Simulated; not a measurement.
# V_C (−2) in a 64-atom cell of SiC (F-43m), part 2 of 2

How does the lattice of SiC (F-43m) respond to V_C at charge −2, and which states lie at the filling edge? The model is a cell of 64 host atoms with 1 C taken out.

Plane-wave PAW DFT, r2SCAN; relaxation and single points of a defect supercell at fixed charge in a uniform background.

So far: The structure; Relaxing the atoms, r2SCAN.

## (2) Relaxing the atoms, r2SCAN (continued)

Level of this step: plane-wave PAW DFT, r2SCAN; relaxation of all atoms of a defect supercell at fixed charge in a uniform background; PAW set soft_1.

The steps of the relaxation:

```
step  energy less that of the first step (eV)  largest force component (eV/Å)
   1                                   0.0000                          2.3386
   2                                  -1.6384                          1.1443
   3                                  -2.4630                          0.3663
   4                                  -2.5661                          0.3888
   5                                  -2.6293                          0.3877
   6                                  -2.6773                          0.8994
   7                                  -2.7676                          0.5611
   8                                  -2.8778                          0.2847
   9                                  -2.8919                          0.1540
  10                                  -2.8967                          0.0326
  11                                  -2.8970                          0.0215
  12                                  -2.8958                          0.0937
  13                                  -2.8971                          0.0054
```

Relaxation step 12 was tried and not accepted.

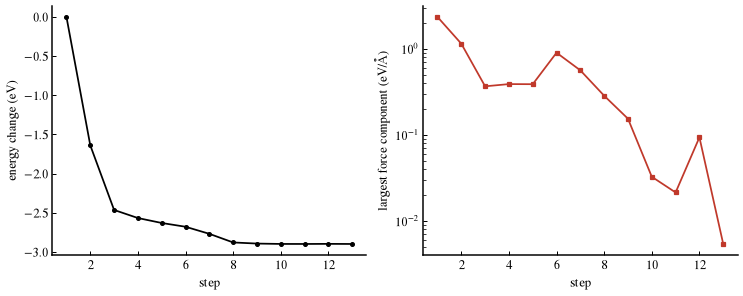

Energy and largest force along the relaxation.

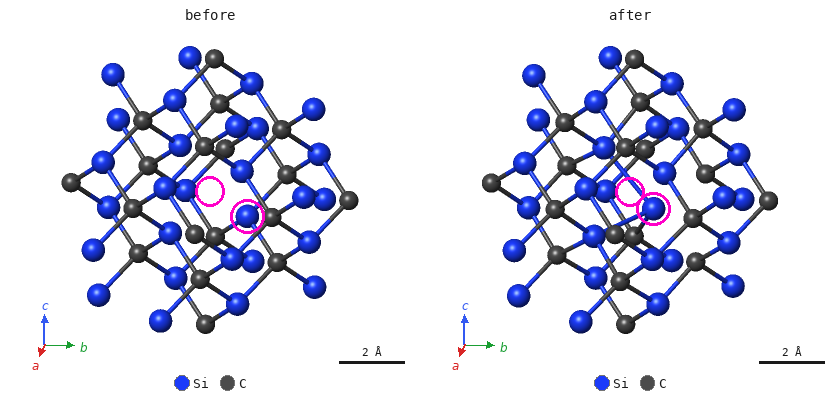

Before and after: the atoms that start within 5 Å of the centre. Si18, which moves most, is ringed if it is among them. A ring with no atom in it marks the empty centre.

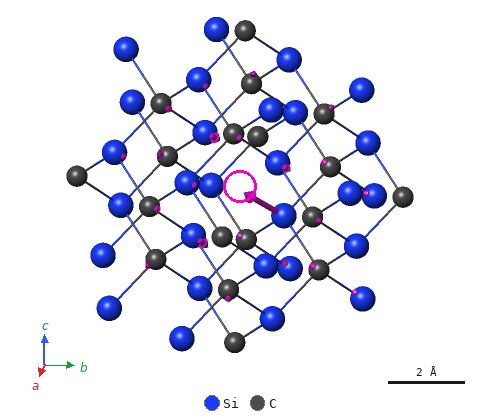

Displacements in the relaxation from the typed sites near the centre, exaggerated, the mean shift taken out; the longest in the cell stands for 0.63 Å. A ring marks the centre wherever it is empty.

The atoms that moved most (Å, from the sites as typed, ahead of the random displacement, the mean shift of all atoms taken out):

```
atom      dx      dy      dz  length
Si18   0.343   0.342   0.406   0.632
Si11  -0.117  -0.094  -0.104   0.182
Si33  -0.094  -0.117  -0.104   0.182
Si56  -0.070  -0.070  -0.074   0.123
 C36  -0.052  -0.032  -0.057   0.083
 C14  -0.032  -0.052  -0.057   0.083
 C37   0.055  -0.050  -0.007   0.075
 C13  -0.050   0.055  -0.007   0.075
```

The largest force component ends at 0.0054 eV/Å, within the tolerance of 0.02 eV/Å. The energy fell by 2.90 eV, counted from the randomly displaced start.

Neighbours of the ideal centre at the end:

```
atom  distance (Å)
Si18         1.256
Si11         1.842
Si56         1.850
Si33         1.856
 C14         3.002
 C36         3.010
 C20         3.018
 C22         3.027
 C45         3.035
  C6         3.035
```

Among the atoms that came to bonding distance: Si11–Si18 2.45 Å (from 3.08); Si33–Si18 2.45 Å (from 3.08); Si56–Si18 2.54 Å (from 3.08).

## (3) Single point

Defect states can disperse in a cell of this size, so the energy is taken again at a 2×2×2 shifted mesh, on the relaxed structure. This run also reports how far each state near the gap is spread.

The sampling is now a 2×2×2 shifted mesh.

File qm2.point/input.yaml:

```yaml
crystal:
  checkpoint: "../qm2.relax.run"
  host: checkpoint
total_charge: -2
basis:
  ecutwfc: 500
  xc_grid: 2
hamiltonian:
  xc: r2scan
  pseudopotentials: { kind: paw, paw: { folder: soft_1 } }
kpoints:
  mp_grid: { grid: [2, 2, 2], shift: [0.5, 0.5, 0.5] }
scf:
  occupations: { method: fermi_dirac, width: 0.01 }
  max_iter: 80
output:
  forces: true
  eigenvalues: true
  charged_corrections:
    epsilon: 7.06
    static_epsilon: 10.43
    defect_position: [0.375, 0.375, 0.375]
  eigenstates: { localisation: true }
  populations: true
  band_densities: [{ bands: [v1, v1] }, { bands: [c1, c1] }]
  write_density: true
  write_potential: true
  volumetric_format: npy
checkpoint:
  read: "../qm2.relax.run"
  write: "../qm2.point.run"
  compress: false
  write_wavefunctions: false
  write_every: 100000
```

Started as:

```console
> dft run input.yaml --threads 4 --pin off --max-ram 7536MiB --backend cpu --events-out ev --progress --plain --runs-dir out
```

Numbers of over 12 decimals in the logs are rounded to 6 here.

Output:

```text
[...]
crystal.checkpoint: the structure is that of <dir>, a `relax` run, at its step 13: its result, under r2scan at a charge of -2 e; 63 atoms read, 0 with a starting moment; crystal.structure_sha256 for this input is
[...]
Crystal: 63 atoms, lattice volume = 661.501 Å³
Basis set: ecut = 500 eV, 16831 PW (Γ), exchange–correlation on 128×128×128 points (8 copies of the dense FFT grid, shifted against one another)
Bands: 190, of which v1, the nominal top of the filled ones, is band 127 counted from 1 (126 counted from 0)
Symmetry: 1 space group operations
[...]
k-points: 4 of 8 (time reversal used)
[...]
SCF iter   7: F=-28243.338869 eV  HF=-28243.338869 eV  |F-HF|=4.07e-10  |Δ(HF+E_count)|=   1.37e-8  Δρ=8.26e-7  dr2=4.87e-9  dr2_τ=4.19e-10  ethr=3.94e-11  ⟨swp⟩=9.0  Hψ=4140  notcnv=0
SCF 1 converged in 7 iterations: F = -28243.338869 eV  dr2 = 4.87e-9
[...]
SCF converged after 7 iterations
Free energy (F): -28243.338869 eV
[...]
Internal energy: -28243.338869 eV  (E = F + TS)
E sigma→0 (E₀):  -28243.338869 eV
Fermi energy:    11.276229 eV
[...]
--- Forces (eV/Å), atoms counted from 1 ---
  atom   1  Si    -0.04857296    -0.04893151     0.02964554
  atom   2  Si    -0.08703019    -0.03019537     0.08828962
  [... 3 atoms left out ...]
  atom   6  C      0.08236020     0.08160894     0.13754836
  [... 4 atoms left out ...]
  atom  11  Si     0.04492865     0.00178946     0.19336763
  [... 2 atoms left out ...]
  atom  14  C      0.02533706    -0.01548245    -0.04984031
  [... 3 atoms left out ...]
  atom  18  Si     0.15747121     0.15911872    -0.25254318
  [... 1 atom left out ...]
  atom  20  C     -0.00816725    -0.02880647     0.00407436
  [... 1 atom left out ...]
  atom  22  C     -0.02891387    -0.01089694     0.00213803
  [... 10 atoms left out ...]
  atom  33  Si     0.00166611     0.04552828     0.19131532
  [... 2 atoms left out ...]
  atom  36  C     -0.01570135     0.02674109    -0.04956522
  [... 8 atoms left out ...]
  atom  45  C      0.02133312     0.02163192     0.01358525
  [... 10 atoms left out ...]
  atom  56  Si    -0.19837288    -0.20043943    -0.27246396
  [... 7 atoms left out ...]
  max |Σ_I F_I| component: 5.10e-3 eV/Å
--- Charged-cell corrections in eV (Makov–Payne, q = -2.000 e, ε = 7.060 of the electrons, 10.430 with the ions) ---
[...]
E_corr1          = +1.328327  (monopole, q²α_M/2εL)
  F Makov-Payne    = n/a  (the rows are of the electrons' constant alone; dft place-levels tells what screens the charge)
[...]
--- Band table (eV) ---
[...]
[... further k-points left out ...]
--- Löwdin populations: 63 sites ---
  site symbol       q [e]
     0     Si      2.9710
     1     Si      2.9676
  [... 3 atoms left out ...]
     5      C      4.9866
  [... 4 atoms left out ...]
    10     Si      3.3751
  [... 2 atoms left out ...]
    13      C      4.9433
  [... 3 atoms left out ...]
    17     Si      3.4966
  [... 1 atom left out ...]
    19      C      4.9772
  [... 1 atom left out ...]
    21      C      4.9771
  [... 10 atoms left out ...]
    32     Si      3.3750
  [... 2 atoms left out ...]
    35      C      4.9433
  [... 8 atoms left out ...]
    44      C      4.9511
  [... 10 atoms left out ...]
    55     Si      3.4201
  [... 7 atoms left out ...]
  spilling = 0.010655 (of n_electrons = 254.000000)
--- Band densities, each state counted as filled ---
  window                                       electrons  max residual (eV)  cut levels
  bands: [v1, v1]                               2.000000             3.3e-9           0
  bands: [c1, c1]                               2.000000             2.1e-4           0
```

Elapsed: 60 s, on 4 threads of Arm Neoverse V1, shared host; peak memory 3.1 GiB.

Under r2SCAN at a 2×2×2 shifted mesh the largest force component on this structure is 0.27 eV/Å, so it isn't at rest in these settings.

States next to the filling edge at the first k-point, on the run's own zero (eigenstates.tsv). The participation number counts the atoms that a state is spread over, of 63; bands count from 0.

```
spin  band  energy (eV)  occupation  participation  largest share on  share
both   121        8.519        2.00           40.3               C63   0.06
both   122        8.755        2.00           36.6               C20   0.06
both   123        8.935        2.00           41.5               C23   0.05
both   124        8.946        2.00           35.7               C22   0.05
both   125       10.456        2.00           10.9              Si56   0.23
both   126       10.745        2.00           12.7              Si11   0.14
both   127       11.838        0.00           57.9              Si56   0.04
both   128       11.880        0.00           57.3              Si11   0.04
both   129       12.029        0.00           59.2               Si1   0.03
both   130       12.536        0.00           19.6              Si18   0.13
both   131       13.203        0.00           57.9              Si33   0.02
```

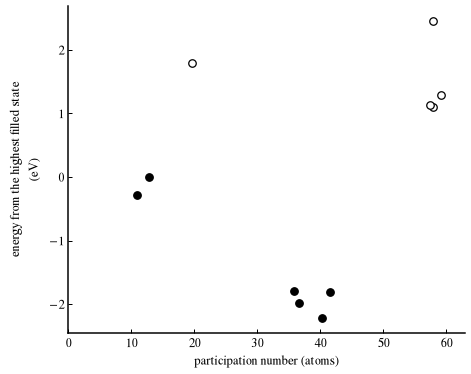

States next to the filling edge at the first k-point: energy against spread. Filled marks are occupied, open marks empty.

Under r2SCAN at the first k-point of a 2×2×2 shifted mesh, the highest filled state is spread over 13 of 63 atoms, and the lowest empty one, 1.09 eV above it, is spread over 58 of 63 atoms.

Valence electrons by atom (Löwdin), nearest atoms first, with the excess over far atoms of the same element, which can also hold differences between inequivalent host sites (the log counts sites from 0):

```
atom  distance from the centre (Å)  electrons  excess
Si18                          1.26      3.497   0.524
Si11                          1.84      3.375   0.403
Si56                          1.85      3.420   0.448
Si33                          1.86      3.375   0.403
 C14                          3.00      4.943  -0.044
 C36                          3.01      4.943  -0.044
 C20                          3.02      4.977  -0.010
 C22                          3.03      4.977  -0.010
```

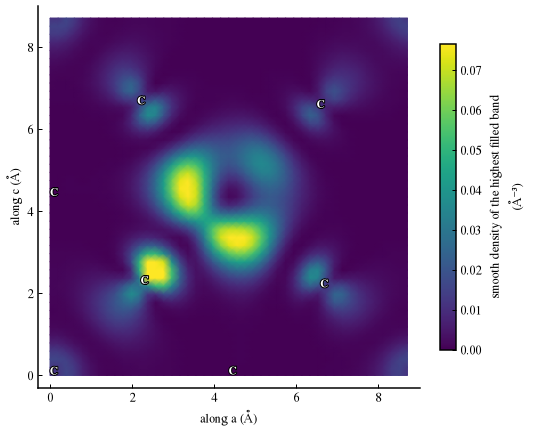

Smooth density of the highest filled band in the ac plane at fractional y = 0.375, through the centre, with atoms of C within 0.45 Å of it.

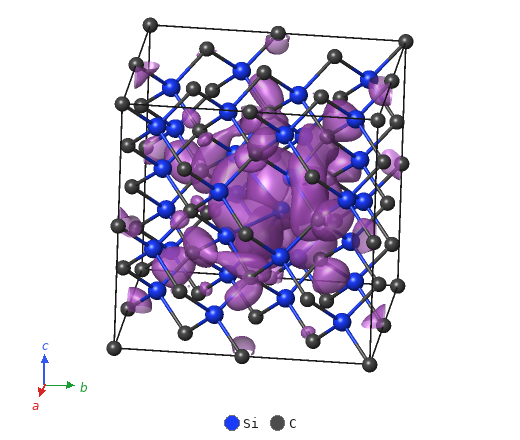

Surface of smooth density of the highest filled band = 0.0075 Å⁻³, which holds about 70 % of the integral of its size. Bonds to atoms that aren't drawn are left out.

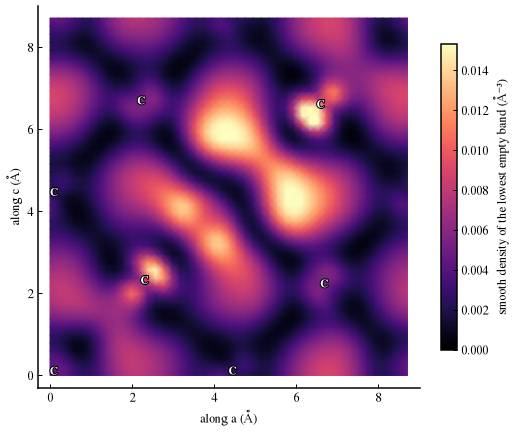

Smooth density of the lowest empty band in the ac plane at fractional y = 0.375, through the centre, with atoms of C within 0.45 Å of it.

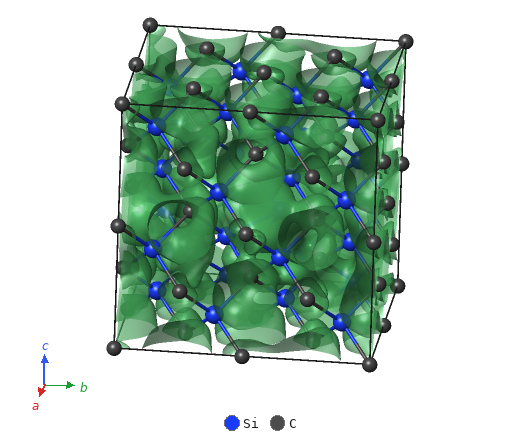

Surface of smooth density of the lowest empty band = 0.0029 Å⁻³, which holds about 70 % of the integral of its size. Bonds to atoms that aren't drawn are left out.

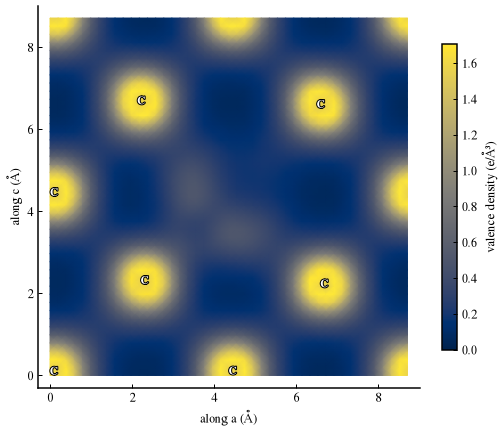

Valence density in the ac plane at fractional y = 0.375, through the centre, with atoms of C within 0.45 Å of it. It is the smooth field of the valence electrons, not physical close to the nuclei.

From the caveats of place-levels on the r2SCAN run of this state at a 2×2×2 shifted mesh, each cut to its opening words:

- charge −2: it parts from the run at its places by a charge that spreads by about 1.7 Å along one vector (1.5 Å or more is wide), by its potential at epsilon 7.06, taken [...]
- charge −2: a band-filling correction moves a carrier to the host's band edge, which changes its energy by -0.467 eV

## (4) Outcome

| Item | Value |
| --- | --- |
| charge | −2 |
| total moment | none, the run has no spin polarisation |
| energy gained in the first finished relaxation of this state as set up | 2.90 eV, from the randomly displaced start |
| largest displacement from the ideal sites | 0.63 Å |
| atoms nearest to the centre | Si 1.26, Si 1.84, Si 1.85, Si 1.86, C 3.00, C 3.01, C 3.02, C 3.03, C 3.03, C 3.03 Å |
| highest filled state at the first k-point | spread over 13 of 63 atoms |
| lowest empty state at the first k-point | 1.09 eV above it, spread over 58 of 63 atoms |

In words: At charge −2 the cell relaxes by 2.90 eV from its start (a figure that depends in part on that start) in its first finished relaxation; after the last one (r2SCAN) atoms stand up to 0.63 Å from the ideal sites; at the first k-point the highest filled state is spread over 13 of 63 atoms and the lowest empty one lies 1.09 eV above it. place-levels (r2SCAN) holds charge −2 at 0 μB, and puts (−1/−2) at 2.28 eV (with band filling) above the valence top, with a gap of 1.69 eV. The energy fell by 2.897 eV from the randomly displaced start; against the sites as typed, Si18 ends farthest off, by 0.63 Å, once the mean shift is taken out. Against a neutral run at the same places, place-levels reads the difference in charge as wide (1.71 Å where it is widest against the cell, wide from 1.51 Å); the carrier so read can be that of either run. Under r2SCAN at a 2×2×2 shifted mesh, the place-levels run that reads this state adds a band-filling term of -0.47 eV, which it does where it finds carriers beyond a band edge of the host. Limits: the images are only 8.7 Å apart; r2SCAN makes the gap too small and tends to spread out bound carriers; force components of up to 0.27 eV/Å remain in a run at the final settings.

[Logs are printed without paths, hosts, clocks, repeated set-up lines and the standing remarks that a program may print on its own settings, such as how far it seeks lower states.]

[Hosts, paths, dates, database ids (printed as entryN), source tags and the programs' standing remarks are cut or masked in the printed files.]

[A defect's name tells the site on which it was built; relaxed atoms can leave that site.]

[For some hosts the program warned that the k-mesh of the response run may be too coarse for force constants and the static dielectric constant; such warnings are not shown here.]
